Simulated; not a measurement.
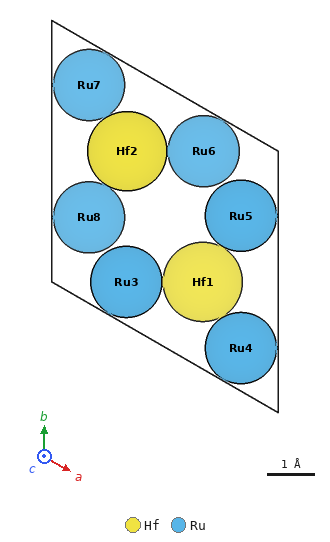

Figure 1. The structure (spheres-only view of the cell of the calculation, along the c axis; atoms are numbered from 1 in the order of the input).

Run report: HfRu₃, single-point calculation

System: HfRu₃ (P6₃/mmc, 8 atoms in the cell).
Method: DFT PBE, scalar-relativistic, plane waves, PAW, no spin polarisation.

The structure derives from a Materials Project entry. It belongs to a series of runs on one base structure; here: structure listed in a database for this formula (P6_3/mmc, No. 194). Figures and captions count atoms from 1; the log counts them from 0 in places.

Input file:
```yaml
crystal:
  lattice:
    - [5.6645123066, 0.0, 0.0]
    - [-2.8322561533, 4.9056115575, 0.0]
    - [0.0, 0.0, 4.459282]
  atoms:
    - { symbol: Hf, position: [0.66666667, 0.33333333, 0.25] }
    - { symbol: Hf, position: [0.33333333, 0.66666667, 0.75] }
    - { symbol: Ru, position: [0.32919, 0.164595, 0.75] }
    - { symbol: Ru, position: [0.835405, 0.164595, 0.75] }
    - { symbol: Ru, position: [0.835405, 0.67081, 0.75] }
    - { symbol: Ru, position: [0.67081, 0.835405, 0.25] }
    - { symbol: Ru, position: [0.164595, 0.835405, 0.25] }
    - { symbol: Ru, position: [0.164595, 0.32919, 0.25] }
basis:
  ecutwfc: 420
kpoints:
  mp_grid: { grid: [6, 6, 4] }
hamiltonian:
  xc: pbe
scf:
  occupations: { method: gaussian, width: 0.1 }
  lower_state_search: "off"
output:
  forces: true
  stress: true
  eigenvalues: true
```

Machine: 1 thread of Intel Xeon @ 2.90GHz (Ice Lake), 192 GiB of memory available, shared host.

Command:
```bash
dft run input.yaml --threads 1 --pin off --max-ram 2560MiB --backend cpu --events-out ev --progress --plain --runs-dir out
```

The program's output:
```
Engine: dft, x86_64-unknown-linux-gnu
Pseudopotentials: kind: paw
Pseudopotential: Hf, paw, valence charge 26, recommended cutoff 420 eV (normal), Hf.paw
Pseudopotential: Ru, paw, valence charge 16, recommended cutoff 420 eV (normal), Ru.paw
Functional definition: PBE
  parameter kappa = 0.804
  parameter beta = 0.06672455060314922
  exchange = pbe_x(kappa = kappa, mu = beta*pi^2/3)
  correlation = pbe_c(beta = beta)
Crystal: 8 atoms, lattice volume = 123.914 Å³
Basis set: ecut = 420 eV, 2391 PW (Γ), exchange–correlation on 80×80×60 points (8 copies of the dense FFT grid, shifted against one another)
Bands: 89, of which v1, the nominal top of the filled ones, is band 74 counted from 1 (73 counted from 0)
Symmetry: 24 space group operations
Space group: P63/mmc (ITA 194), of the structure as read, at distance tolerance 5.0e-5 Å
k-points: 21 of 144
Non-local potential: Hf, projectors of the file, l = 0: 3, l = 1: 2, l = 2: 2, l = 3: 3
Non-local potential: Ru, projectors of the file, l = 0: 3, l = 1: 2, l = 2: 2, l = 3: 1
PAW form: soft (Blöchl's): semilocal exchange-correlation on the pseudo side does not see the compensation charge
PAW one-centre angular grid: Hf, 590 points (default); XC on 64 Gauss nodes
PAW one-centre angular grid: Ru, 590 points (default); XC on 64 Gauss nodes
Initial density: superposition of atomic densities (neutral atoms: chi_scale 0, normalization atom), corrected by the library's trained network
Initial wavefunctions: pseudopotential atomic-orbital guess
Functional: x = pbe(κ = 0.804, μ = 0.2195149727645171), c = pbe(β = 0.06672455060314922)
SCF iter   1: F=—  HF=-66716.270419 eV  |F-HF|=—  |Δ(HF+E_count)|=         —  Δρ=8.62e-3  dr2=4.19e-2  ethr=1.77e-3  ⟨swp⟩=4.3  Hψ=5354  notcnv=0
preconditioner: auto → Kerker (q_TF=auto, 2.810 Å⁻¹)  [metal: Δε(μ)=0.023 eV  Ē_g=10.967 eV  σ=0.100 eV  W_gap=0.13  n_scr=44 (ndim 8)  ℏωp=32.7 eV  f_vac=0.000  D(μ)=10.16/eV (n_scr^D=136)]
SCF iter   2: F=—  HF=-66716.273255 eV  |F-HF|=—  |Δ(HF+E_count)|=   2.84e-3  Δρ=4.86e-3  dr2=1.35e-2  ethr=2.83e-5  ⟨swp⟩=2.1  Hψ=3435  notcnv=0  defer=19
SCF iter   3: F=—  HF=-66716.273583 eV  |F-HF|=—  |Δ(HF+E_count)|=   3.28e-4  Δρ=8.62e-4  dr2=8.00e-4  ethr=9.13e-6  ⟨swp⟩=2.0  Hψ=2590  notcnv=0  defer=19
SCF iter   4: F=—  HF=-66716.272817 eV  |F-HF|=—  |Δ(HF+E_count)|=   7.66e-4  Δρ=4.57e-4  dr2=1.91e-4  ethr=5.41e-7  ⟨swp⟩=2.8  Hψ=3344  notcnv=0  defer=19
SCF iter   5: F=—  HF=-66716.272801 eV  |F-HF|=—  |Δ(HF+E_count)|=   1.60e-5  Δρ=1.34e-4  dr2=1.65e-5  ethr=1.29e-7  ⟨swp⟩=2.7  Hψ=2646  notcnv=0  defer=19
SCF iter   6: F=—  HF=-66716.272812 eV  |F-HF|=—  |Δ(HF+E_count)|=   1.06e-5  Δρ=3.51e-5  dr2=1.19e-6  ethr=1.11e-8  ⟨swp⟩=2.0  Hψ=2467  notcnv=0  defer=19
SCF iter   7: F=-66716.272812 eV  HF=-66716.272812 eV  |F-HF|=2.10e-8  |Δ(HF+E_count)|=   6.32e-8  Δρ=7.00e-6  dr2=3.63e-8  ethr=6.76e-11  ⟨swp⟩=7.0  Hψ=8379  notcnv=0
SCF 1 converged in 7 iterations: F = -66716.272812 eV  dr2 = 3.63e-8
  greatest PAW one-centre occupation: 0.999 electrons in one spin orbital (limit 2), on the Hf atom at site 1 (counted from 0), in its partial waves of l = 0
SCF converged after 7 iterations
Free energy (F): -66716.272812 eV
Harris-Foulkes:  -66716.272812 eV  (|F-HF|=2.10e-8)
Internal energy: -66716.222772 eV  (E = F + TS)
E sigma→0 (E₀):  -66716.247792 eV
Entropy (-TS):   -0.050039 eV (-6.255 meV/atom)
Fermi energy:    22.118341 eV
--- Per-component energies (eV) ---
  E_band       = -165.444826
  E_kinetic    = 3941.121308
  E_local      = -17591.392866  (includes V_loc(G=0)·N_el)
  E_nonlocal   = -423.690373
  E_hartree    = 7186.291978
  E_xc         = -1744.824162
  E_vxc        = -1969.305156  (∫ρ·V_xc dr)
  E_paw        = -34624.726331  (= ΣΔE_a)
  E_vpaw       = 1505.235337  (= ΣTr[D̂ρ^β])
  E_aug_tail   = -0.000952  (compensation charges beyond the density's cutoff)
  E_ewald      = -23459.001374
  E_smearing   = -0.050039  (= −TS)
  E_closure    = 0.000000  (closes the sum)
  Σ components = -66716.272812   (vs F -66716.272812, Δ=0.00e0)
--- Forces (eV/Å), atoms counted from 1 ---
  atom   1  Hf    -0.00000000     0.00000000     0.00000000
  atom   2  Hf    -0.00000000    -0.00000000    -0.00000000
  atom   3  Ru    -0.16881210    -0.09746371    -0.00000000
  atom   4  Ru     0.16881210    -0.09746371    -0.00000000
  atom   5  Ru     0.00000000     0.19492742     0.00000000
  atom   6  Ru     0.16881210     0.09746371     0.00000000
  atom   7  Ru    -0.16881210     0.09746371     0.00000000
  atom   8  Ru     0.00000000    -0.19492742    -0.00000000
  max |Σ_I F_I| component: 1.30e-16 eV/Å
--- Stress (GPa, compression-positive) ---
       -1.198401       0.000000       0.000000
        0.000000      -1.198401       0.000000
        0.000000       0.000000      -0.350650
  P = ⅓ Tr σ = -0.9158 GPa (-9.158 kbar)
--- Band table (eV; the first three rows and the last of 21) ---
  k-point 0: bands = ["-50.2066", "-50.1385", "-50.1385", "-50.1194", "-50.0959", "-50.0959", "-38.9861", "-38.9849", "-20.4981", "-20.4440", "-20.3139", "-20.3029", "-20.3029", "-20.2651", "-20.2651", "-20.2241", "-20.2241", "-20.1119", "-20.0394", "-20.0394", "-19.9532", "-19.9432", "-19.9432", "-19.9295", "-19.9295", "-19.9127", "-7.7386", "-7.7386", "-7.7355", "-7.7116", "-7.7116", "-7.7095", "11.0653", "11.0656", "11.0672", "11.0672", "11.0683", "11.0683", "11.0692", "11.0699", "11.0712", "11.0712", "11.0712", "11.0712", "11.0744", "11.0792", "14.8252", "17.1540", "17.3979", "17.3979", "17.4153", "17.8211", "17.8823", "17.9371", "17.9371", "18.0189", "18.0189", "19.7702", "20.1951", "20.1951", "20.4858", "20.6248", "20.6248", "20.9814", "21.0119", "21.0119", "21.4040", "21.4040", "21.4251", "21.4251", "21.5881", "21.5881", "21.8035", "21.8035", "22.0443", "22.9547", "23.6136", "23.9040", "23.9642", "24.0475", "25.4365", "25.4365", "25.8970", "25.8970", "26.0382", "26.0382", "27.2300", "27.2300", "28.6415"]
  k-point 1: bands = ["-50.1939", "-50.1323", "-50.1323", "-50.1322", "-50.1022", "-50.1022", "-38.9862", "-38.9853", "-20.4612", "-20.4437", "-20.3900", "-20.3900", "-20.2993", "-20.2993", "-20.2906", "-20.1295", "-20.1295", "-20.0831", "-20.0154", "-20.0154", "-20.0142", "-19.9448", "-19.9448", "-19.9423", "-19.9245", "-19.9245", "-7.7357", "-7.7320", "-7.7320", "-7.7191", "-7.7125", "-7.7125", "11.0656", "11.0668", "11.0668", "11.0670", "11.0684", "11.0691", "11.0691", "11.0692", "11.0692", "11.0695", "11.0708", "11.0708", "11.0724", "11.0752", "15.4801", "17.0424", "17.1673", "17.1673", "17.3344", "17.5961", "17.6516", "17.6516", "18.9644", "19.0548", "19.0548", "19.1372", "19.1372", "19.1571", "20.2243", "20.6251", "20.6251", "20.7942", "20.9059", "20.9059", "21.2273", "21.2273", "21.2984", "21.2984", "22.0223", "22.2698", "22.2698", "23.0904", "23.2866", "23.3411", "23.3411", "23.6484", "23.7210", "23.9203", "24.9140", "24.9140", "25.9190", "25.9190", "25.9747", "25.9747", "26.1136", "26.1136", "28.0362"]
  k-point 2: bands = ["-50.1630", "-50.1630", "-50.1172", "-50.1172", "-50.1172", "-50.1172", "-38.9860", "-38.9860", "-20.4403", "-20.4403", "-20.3901", "-20.3901", "-20.3901", "-20.3901", "-20.1647", "-20.1647", "-20.0221", "-20.0221", "-20.0221", "-20.0221", "-20.0131", "-20.0131", "-19.9391", "-19.9391", "-19.9391", "-19.9391", "-7.7322", "-7.7322", "-7.7194", "-7.7194", "-7.7194", "-7.7194", "11.0667", "11.0667", "11.0672", "11.0672", "11.0672", "11.0672", "11.0689", "11.0689", "11.0697", "11.0697", "11.0697", "11.0697", "11.0705", "11.0705", "16.8502", "16.8502", "17.3101", "17.3101", "17.3816", "17.3816", "17.3816", "17.3816", "18.8446", "18.8446", "18.8446", "18.8446", "18.9225", "18.9225", "20.5752", "20.5752", "20.6136", "20.6136", "20.6136", "20.6136", "21.4768", "21.4768", "22.1469", "22.1469", "22.1469", "22.1469", "22.9625", "22.9625", "22.9625", "22.9625", "23.8139", "23.8139", "24.3365", "24.3365", "24.7169", "24.7169", "24.7169", "24.7169", "26.0346", "26.0346", "26.0346", "26.0346", "27.5616"]
  k-point 20: bands = ["-50.1436", "-50.1436", "-50.1367", "-50.1367", "-50.1172", "-50.1172", "-38.9865", "-38.9865", "-20.3635", "-20.3635", "-20.3522", "-20.3522", "-20.3271", "-20.3271", "-20.1378", "-20.1378", "-20.1240", "-20.1240", "-20.0502", "-20.0502", "-20.0304", "-20.0304", "-19.9714", "-19.9714", "-19.9631", "-19.9631", "-7.7565", "-7.7565", "-7.7405", "-7.7405", "-7.7160", "-7.7160", "11.0588", "11.0588", "11.0627", "11.0627", "11.0650", "11.0650", "11.0651", "11.0651", "11.0684", "11.0684", "11.0706", "11.0706", "11.0710", "11.0710", "18.0460", "18.0460", "18.0959", "18.0959", "18.1251", "18.1251", "18.6047", "18.6047", "19.2178", "19.2178", "19.3955", "19.3955", "19.3976", "19.3976", "19.7481", "19.7481", "20.0900", "20.0900", "20.1714", "20.1714", "20.4934", "20.4934", "20.6559", "20.6559", "21.4203", "21.4203", "21.9131", "21.9131", "22.0481", "22.0481", "22.4457", "22.4457", "23.4128", "23.4128", "24.3484", "24.3484", "25.2550", "25.2550", "25.9115", "25.9115", "26.5429", "26.5429", "27.0142"]
```

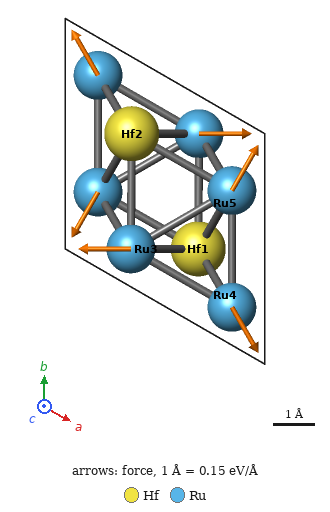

Figure 2. Forces on the atoms as orange arrows (ball-and-stick view of the cell of the calculation, along the c axis; atoms are numbered from 1 in the order of the input). The largest act on all 6 Ru atoms (0.19 eV/Å). The geometry is not a stationary point of this energy.

Key numbers:

| quantity | value |
| --- | --- |
| outcome | converged |
| space group (tolerance 0.01 Å) | P6₃/mmc (194) |
| electrons treated | 148 |
| free energy | −66716.2728 eV |
| Fermi energy | 22.118 eV |
| gap on the k-point mesh | none (metallic) |
| pressure | −0.92 GPa |
| largest force (length of the vector) | 0.195 eV/Å |
| wall time | 11 s |
| peak memory | 0.56 GiB |

Remarks:

Spin–orbit coupling is left out, which matters for Hf.
